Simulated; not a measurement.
# Si2GeH (doublet): wB97M-V, HSE06, B2PLYP, RPA-PBE over vertical spin and charge gaps and displaced geometries, cc-pVDZ, part 2 of 2

Gaussian basis; cc-pVDZ, all electrons in the functionals, frozen cores in the correlation of double hybrids and RPA. The steps go on from the part before.

## 13. B2PLYP, charge 1, singlet

in.yaml

```yaml
crystal:
  periodic: [false, false, false]
  atoms:
    - {symbol: Si, position_ang: [-0.025995, 0.826014, 1.739012]}
    - {symbol: Ge, position_ang: [0.007166, -0.650241, 0.000000]}
    - {symbol: Si, position_ang: [-0.025995, 0.826015, -1.739011]}
    - {symbol: H, position_ang: [0.932233, 0.828877, 0.000000]}
basis:
  gaussian: {orbitals: cc-pVDZ}
total_charge: 1
magnetization: {spin_polarized: true, initial_magnetization: 0}
hamiltonian: {xc: {name: B2PLYP}}
correlation: {electrons: outside_noble_gas}
```

The run is started by

```console
dft run in.yaml --threads 1 --pin off --events-out ev --progress --plain --max-ram 2393MiB
```

Standard output, shortened:

```text
Functional definition: B2PLYP
  name "B2PLYP"
  cite "Grimme, J. Chem. Phys. 124, 034108 (2006) doi:10.1063/1.2148954"
  cite "Becke, Phys. Rev. A 38, 3098 (1988) doi:10.1103/PhysRevA.38.3098"
  cite "Lee, Yang & Parr, Phys. Rev. B 37, 785 (1988) doi:10.1103/PhysRevB.37.785"
[...]
741 factors; integrals over basis functions are off by at most 1.2e-3 eV
[...]
mean field -72257.63748761 eV, -2655.4191996840 hartree, gradient 1.6e-6 eV, S^2 0.000000; 6 other end points of the search recorded, 0 dependent functions left out
24 core orbitals not correlated: weight in the atoms' cores, before any rotation towards them, 0.999 or more for the frozen orbitals, at most 0.000 for the correlated occupied ones
reference -72257.63762073 eV, -2655.4192045761 hartree; 6, 6 occupied and 38, 38 virtual orbitals, 741 factors
second order -8.92825928 eV of doubles, -0.00000000 eV of singles
Total energy: -72260.04825074 eV, -2655.5077935948 hartree
```

It took 8.5 s on 1 thread of Arm Neoverse V2, shared host.

From the report: ⟨S²⟩ of the determinant 0.000 (pure singlet: 0.00).

From charge 0, doublet: +6.503 eV.

## 14. B2PLYP, charge 1, triplet

Changes to in.yaml since step 13:

```diff
@@ -10,3 +10,3 @@
 total_charge: 1
-magnetization: {spin_polarized: true, initial_magnetization: 0}
+magnetization: {spin_polarized: true, initial_magnetization: 2}
 hamiltonian: {xc: {name: B2PLYP}}
```

Launched as before.

Standard output, shortened:

```text
Functional definition: B2PLYP
  name "B2PLYP"
  cite "Grimme, J. Chem. Phys. 124, 034108 (2006) doi:10.1063/1.2148954"
  cite "Becke, Phys. Rev. A 38, 3098 (1988) doi:10.1103/PhysRevA.38.3098"
  cite "Lee, Yang & Parr, Phys. Rev. B 37, 785 (1988) doi:10.1103/PhysRevB.37.785"
[...]
741 factors; integrals over basis functions are off by at most 1.2e-3 eV
[...]
mean field -72256.40675528 eV, -2655.3739711049 hartree, gradient 5.0e-6 eV, S^2 2.029373; 8 other end points of the search recorded, 0 dependent functions left out
24 core orbitals not correlated: weight in the atoms' cores, before any rotation towards them, 0.999 or more for the frozen orbitals, at most 0.000 for the correlated occupied ones
reference -72256.40689120 eV, -2655.3739760999 hartree; 7, 5 occupied and 37, 39 virtual orbitals, 741 factors
second order -7.70436676 eV of doubles, -0.00000000 eV of singles
Total energy: -72258.48707022 eV, -2655.4504212691 hartree
```

It took 22 s on 1 thread of Arm Neoverse V2, shared host.

From the report: ⟨S²⟩ of the determinant 2.029 (pure triplet: 2.00).

From charge 0, doublet: +8.064 eV.

## 15. B2PLYP, displaced geometry v1

in.yaml

```yaml
crystal:
  periodic: [false, false, false]
  atoms:
    - {symbol: Si, position_ang: [-0.035293, 0.825860, 1.757071]}
    - {symbol: Ge, position_ang: [-0.002965, -0.666538, 0.006905]}
    - {symbol: Si, position_ang: [0.011838, 0.869028, -1.774719]}
    - {symbol: H, position_ang: [0.867289, 0.809076, -0.005905]}
basis:
  gaussian: {orbitals: cc-pVDZ}
magnetization: {spin_polarized: true, initial_magnetization: 1}
hamiltonian: {xc: {name: B2PLYP}}
correlation: {electrons: outside_noble_gas}
```

Launched as before.

Standard output, shortened:

```text
Functional definition: B2PLYP
  name "B2PLYP"
  cite "Grimme, J. Chem. Phys. 124, 034108 (2006) doi:10.1063/1.2148954"
  cite "Becke, Phys. Rev. A 38, 3098 (1988) doi:10.1103/PhysRevA.38.3098"
  cite "Lee, Yang & Parr, Phys. Rev. B 37, 785 (1988) doi:10.1103/PhysRevB.37.785"
[...]
741 factors; integrals over basis functions are off by at most 1.2e-3 eV
[...]
mean field -72264.13072161 eV, -2655.6578216320 hartree, gradient 8.1e-7 eV, S^2 0.879056; 6 other end points of the search recorded, 0 dependent functions left out
24 core orbitals not correlated: weight in the atoms' cores, before any rotation towards them, 0.999 or more for the frozen orbitals, at most 0.000 for the correlated occupied ones
reference -72264.13085396 eV, -2655.6578264957 hartree; 7, 6 occupied and 37, 38 virtual orbitals, 741 factors
second order -8.91877220 eV of doubles, -0.00000000 eV of singles
Total energy: -72266.53892245 eV, -2655.7463213806 hartree
```

Run time: 13 s. Hardware: 1 thread of Arm Neoverse V2, shared host.

From the report: ⟨S²⟩ of the determinant 0.879 (pure doublet: 0.75).

From charge 0, doublet: +0.012 eV.

## 16. B2PLYP, displaced geometry v2

in.yaml

```yaml
crystal:
  periodic: [false, false, false]
  atoms:
    - {symbol: Si, position_ang: [0.085393, 0.827147, 1.731618]}
    - {symbol: Ge, position_ang: [-0.046320, -0.640734, 0.004200]}
    - {symbol: Si, position_ang: [-0.002861, 0.803098, -1.742991]}
    - {symbol: H, position_ang: [1.038476, 0.750691, 0.014234]}
basis:
  gaussian: {orbitals: cc-pVDZ}
magnetization: {spin_polarized: true, initial_magnetization: 1}
hamiltonian: {xc: {name: B2PLYP}}
correlation: {electrons: outside_noble_gas}
```

Same command.

Standard output, shortened:

```text
Functional definition: B2PLYP
  name "B2PLYP"
  cite "Grimme, J. Chem. Phys. 124, 034108 (2006) doi:10.1063/1.2148954"
  cite "Becke, Phys. Rev. A 38, 3098 (1988) doi:10.1103/PhysRevA.38.3098"
  cite "Lee, Yang & Parr, Phys. Rev. B 37, 785 (1988) doi:10.1103/PhysRevB.37.785"
[...]
741 factors; integrals over basis functions are off by at most 1.3e-3 eV
[...]
mean field -72264.11899559 eV, -2655.6573907086 hartree, gradient 5.9e-6 eV, S^2 0.843391; 6 other end points of the search recorded, 0 dependent functions left out
24 core orbitals not correlated: weight in the atoms' cores, before any rotation towards them, 0.999 or more for the frozen orbitals, at most 0.000 for the correlated occupied ones
reference -72264.11912838 eV, -2655.6573955887 hartree; 7, 6 occupied and 37, 38 virtual orbitals, 741 factors
second order -8.98554837 eV of doubles, -0.00000000 eV of singles
Total energy: -72266.54522644 eV, -2655.7465530480 hartree
```

Run time: 11 s. Hardware: 1 thread of Arm Neoverse V2, shared host.

From the report: ⟨S²⟩ of the determinant 0.843 (pure doublet: 0.75).

From charge 0, doublet: +0.006 eV.

## 17. RPA-PBE, charge 0, doublet

in.yaml

```yaml
crystal:
  periodic: [false, false, false]
  atoms:
    - {symbol: Si, position_ang: [-0.025995, 0.826014, 1.739012]}
    - {symbol: Ge, position_ang: [0.007166, -0.650241, 0.000000]}
    - {symbol: Si, position_ang: [-0.025995, 0.826015, -1.739011]}
    - {symbol: H, position_ang: [0.932233, 0.828877, 0.000000]}
basis:
  gaussian: {orbitals: cc-pVDZ}
magnetization: {spin_polarized: true, initial_magnetization: 1}
hamiltonian: {xc: {name: PBE}}
correlation: {method: rpa, electrons: outside_noble_gas}
```

The command is unchanged.

Standard output, shortened:

```text
Functional definition: PBE
  name "PBE"
  cite "Perdew, Burke & Ernzerhof, Phys. Rev. Lett. 77, 3865 (1996) doi:10.1103/PhysRevLett.77.3865"
  parent pbe
[...]
741 factors; integrals over basis functions are off by at most 1.2e-3 eV
[...]
mean field -72268.68517949 eV, -2655.8251948720 hartree, gradient 3.7e-6 eV, S^2 0.762160; 12 other end points of the search recorded, 0 dependent functions left out
24 core orbitals not correlated: weight in the atoms' cores, before any rotation towards them, 0.999 or more for the frozen orbitals, at most 0.001 for the correlated occupied ones
reference -72207.59960826 eV, -2653.5803415345 hartree; 7, 6 occupied and 37, 38 virtual orbitals, 741 factors
Total energy: -72220.43331175 eV, -2654.0519714388 hartree
```

Wall time 17 s (1 thread of Arm Neoverse V2, shared host).

From the report: ⟨S²⟩ of the determinant 0.762 (pure doublet: 0.75).

## 18. RPA-PBE, charge 0, quartet

Changes to in.yaml since step 17:

```diff
@@ -9,3 +9,3 @@
   gaussian: {orbitals: cc-pVDZ}
-magnetization: {spin_polarized: true, initial_magnetization: 1}
+magnetization: {spin_polarized: true, initial_magnetization: 3}
 hamiltonian: {xc: {name: PBE}}
```

Launched as before.

Standard output, shortened:

```text
Functional definition: PBE
  name "PBE"
  cite "Perdew, Burke & Ernzerhof, Phys. Rev. Lett. 77, 3865 (1996) doi:10.1103/PhysRevLett.77.3865"
  parent pbe
[...]
741 factors; integrals over basis functions are off by at most 1.2e-3 eV
[...]
mean field -72267.40863803 eV, -2655.7782828387 hartree, gradient 6.4e-6 eV, S^2 3.763690; 15 other end points of the search recorded, 0 dependent functions left out
24 core orbitals not correlated: weight in the atoms' cores, before any rotation towards them, 0.998 or more for the frozen orbitals, at most 0.001 for the correlated occupied ones
reference -72206.53145849 eV, -2653.5410877546 hartree; 8, 5 occupied and 36, 39 virtual orbitals, 741 factors
Total energy: -72219.07624164 eV, -2654.0021000323 hartree
```

It took 24 s on 1 thread of Arm Neoverse V2, shared host.

From the report: ⟨S²⟩ of the determinant 3.764 (pure quartet: 3.75).

From charge 0, doublet: +1.357 eV.

## 19. RPA-PBE, charge 1, singlet

Changes to in.yaml since step 18:

```diff
@@ -9,3 +9,4 @@
   gaussian: {orbitals: cc-pVDZ}
-magnetization: {spin_polarized: true, initial_magnetization: 3}
+total_charge: 1
+magnetization: {spin_polarized: true, initial_magnetization: 0}
 hamiltonian: {xc: {name: PBE}}
```

The command is unchanged.

Standard output, shortened:

```text
Functional definition: PBE
  name "PBE"
  cite "Perdew, Burke & Ernzerhof, Phys. Rev. Lett. 77, 3865 (1996) doi:10.1103/PhysRevLett.77.3865"
  parent pbe
[...]
741 factors; integrals over basis functions are off by at most 1.2e-3 eV
[...]
mean field -72261.90190958 eV, -2655.5759143006 hartree, gradient 5.4e-6 eV, S^2 0.000000; 8 other end points of the search recorded, 0 dependent functions left out
24 core orbitals not correlated: weight in the atoms' cores, before any rotation towards them, 0.999 or more for the frozen orbitals, at most 0.001 for the correlated occupied ones
reference -72201.50597703 eV, -2653.3564047175 hartree; 6, 6 occupied and 38, 38 virtual orbitals, 741 factors
Total energy: -72213.86622045 eV, -2653.8106352850 hartree
```

Run time: 11 s. Hardware: 1 thread of Arm Neoverse V2, shared host.

From the report: ⟨S²⟩ of the determinant 0.000 (pure singlet: 0.00).

From charge 0, doublet: +6.567 eV.

## 20. RPA-PBE, charge 1, triplet

Changes to in.yaml since step 19:

```diff
@@ -10,3 +10,3 @@
 total_charge: 1
-magnetization: {spin_polarized: true, initial_magnetization: 0}
+magnetization: {spin_polarized: true, initial_magnetization: 2}
 hamiltonian: {xc: {name: PBE}}
```

Launched as before.

Standard output, shortened:

```text
Functional definition: PBE
  name "PBE"
  cite "Perdew, Burke & Ernzerhof, Phys. Rev. Lett. 77, 3865 (1996) doi:10.1103/PhysRevLett.77.3865"
  parent pbe
[...]
741 factors; integrals over basis functions are off by at most 1.2e-3 eV
[...]
mean field -72260.52726569 eV, -2655.5253970697 hartree, gradient 7.3e-6 eV, S^2 2.011344; 15 other end points of the search recorded, 0 dependent functions left out
24 core orbitals not correlated: weight in the atoms' cores, before any rotation towards them, 0.999 or more for the frozen orbitals, at most 0.001 for the correlated occupied ones
reference -72200.30988696 eV, -2653.3124492181 hartree; 7, 5 occupied and 37, 39 virtual orbitals, 741 factors
Total energy: -72212.32760754 eV, -2653.7540923035 hartree
```

It took 27 s on 1 thread of Arm Neoverse V2, shared host.

From the report: ⟨S²⟩ of the determinant 2.011 (pure triplet: 2.00).

From charge 0, doublet: +8.106 eV.

## 21. RPA-PBE, displaced geometry v1

in.yaml

```yaml
crystal:
  periodic: [false, false, false]
  atoms:
    - {symbol: Si, position_ang: [-0.035293, 0.825860, 1.757071]}
    - {symbol: Ge, position_ang: [-0.002965, -0.666538, 0.006905]}
    - {symbol: Si, position_ang: [0.011838, 0.869028, -1.774719]}
    - {symbol: H, position_ang: [0.867289, 0.809076, -0.005905]}
basis:
  gaussian: {orbitals: cc-pVDZ}
magnetization: {spin_polarized: true, initial_magnetization: 1}
hamiltonian: {xc: {name: PBE}}
correlation: {method: rpa, electrons: outside_noble_gas}
```

Launched as before.

Standard output, shortened:

```text
Functional definition: PBE
  name "PBE"
  cite "Perdew, Burke & Ernzerhof, Phys. Rev. Lett. 77, 3865 (1996) doi:10.1103/PhysRevLett.77.3865"
  parent pbe
[...]
741 factors; integrals over basis functions are off by at most 1.2e-3 eV
[...]
mean field -72268.67761850 eV, -2655.8249170106 hartree, gradient 8.0e-6 eV, S^2 0.763775; 11 other end points of the search recorded, 0 dependent functions left out
24 core orbitals not correlated: weight in the atoms' cores, before any rotation towards them, 0.999 or more for the frozen orbitals, at most 0.001 for the correlated occupied ones
reference -72207.57329249 eV, -2653.5793744478 hartree; 7, 6 occupied and 37, 38 virtual orbitals, 741 factors
Total energy: -72220.46849433 eV, -2654.0532643748 hartree
```

Wall time 13 s (1 thread of Arm Neoverse V2, shared host).

From the report: ⟨S²⟩ of the determinant 0.764 (pure doublet: 0.75).

From charge 0, doublet: -0.035 eV.

## 22. RPA-PBE, displaced geometry v2

in.yaml

```yaml
crystal:
  periodic: [false, false, false]
  atoms:
    - {symbol: Si, position_ang: [0.085393, 0.827147, 1.731618]}
    - {symbol: Ge, position_ang: [-0.046320, -0.640734, 0.004200]}
    - {symbol: Si, position_ang: [-0.002861, 0.803098, -1.742991]}
    - {symbol: H, position_ang: [1.038476, 0.750691, 0.014234]}
basis:
  gaussian: {orbitals: cc-pVDZ}
magnetization: {spin_polarized: true, initial_magnetization: 1}
hamiltonian: {xc: {name: PBE}}
correlation: {method: rpa, electrons: outside_noble_gas}
```

Launched as before.

Standard output, shortened:

```text
Functional definition: PBE
  name "PBE"
  cite "Perdew, Burke & Ernzerhof, Phys. Rev. Lett. 77, 3865 (1996) doi:10.1103/PhysRevLett.77.3865"
  parent pbe
[...]
741 factors; integrals over basis functions are off by at most 1.3e-3 eV
[...]
mean field -72268.68092572 eV, -2655.8250385488 hartree, gradient 4.6e-6 eV, S^2 0.761677; 8 other end points of the search recorded, 0 dependent functions left out
24 core orbitals not correlated: weight in the atoms' cores, before any rotation towards them, 0.999 or more for the frozen orbitals, at most 0.001 for the correlated occupied ones
reference -72207.59348042 eV, -2653.5801163406 hartree; 7, 6 occupied and 37, 38 virtual orbitals, 741 factors
Total energy: -72220.41650556 eV, -2654.0513538228 hartree
```

It took 11 s on 1 thread of Arm Neoverse V2, shared host.

From the report: ⟨S²⟩ of the determinant 0.762 (pure doublet: 0.75).

From charge 0, doublet: +0.017 eV.

## 23. The comparison

No level is safe as a reference over these points; UCCSD(T) serves as a yardstick only. It comes from earlier runs at the same points. Energies in eV, counted from charge 0, doublet; blanks weren't run or aren't comparable.

| level | doublet to quartet | ionisation to the singlet cation | ionisation to the triplet cation | displacement v1 | displacement v2 |
| --- | --- | --- | --- | --- | --- |
| UCCSD(T) | 1.294 | 6.443 | 7.961 | -0.017 | 0.015 |
| wB97M-V | 1.470 | 6.480 | 8.049 | 0.027 | 0.004 |
| HSE06 | 1.293 |  |  | 0.023 |  |
| B2PLYP | 1.533 | 6.503 | 8.064 | 0.012 | 0.006 |
| RPA-PBE | 1.357 | 6.567 | 8.106 | -0.035 | 0.017 |

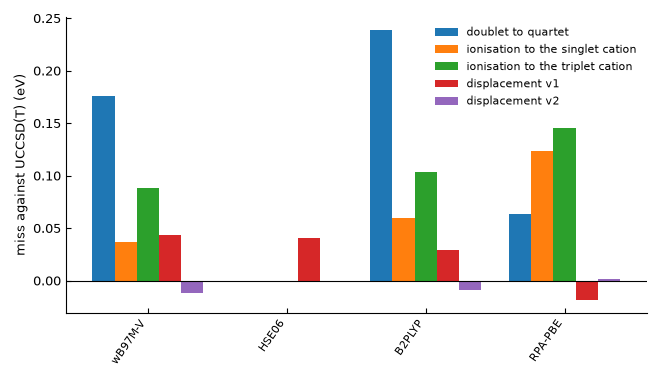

Misses of the gaps against UCCSD(T).

Largest miss and mean time a point (UCCSD(T) took 66 s a point; shared hosts):

| level | largest miss (eV) | where | time a point |
| --- | --- | --- | --- |
| wB97M-V | +0.176 | doublet to quartet | 67 s |
| HSE06 | +0.040 | displacement v1 | 26 s |
| B2PLYP | +0.239 | doublet to quartet | 14 s |
| RPA-PBE | +0.145 | ionisation to the triplet cation | 17 s |

## 24. Results

This closing draws on all 2 parts.

| quantity | value |
| --- | --- |
| doublet to quartet, UCCSD(T) | 1.294 eV |
| ionisation to the singlet cation, UCCSD(T) | 6.443 eV |
| ionisation to the triplet cation, UCCSD(T) | 7.961 eV |
| displacement v1, UCCSD(T) | -0.017 eV |
| displacement v2, UCCSD(T) | 0.015 eV |
| largest miss, wB97M-V | +0.176 eV (doublet to quartet) |
| largest miss, HSE06 | +0.040 eV (displacement v1) |
| largest miss, B2PLYP | +0.239 eV (doublet to quartet) |
| largest miss, RPA-PBE | +0.145 eV (ionisation to the triplet cation) |

Misses are known at 5 of 5 points at best, and only functionals with that many are ranked. Of the functionals, RPA-PBE keep the smallest largest miss at the points compared (at most 0.145 eV) and B2PLYP strays most (0.239 eV, at doublet to quartet). Functionals and the yardstick converge differently with the basis, so part of each miss in cc-pVDZ is the basis. The yardstick itself may be off where one determinant is a poor start.
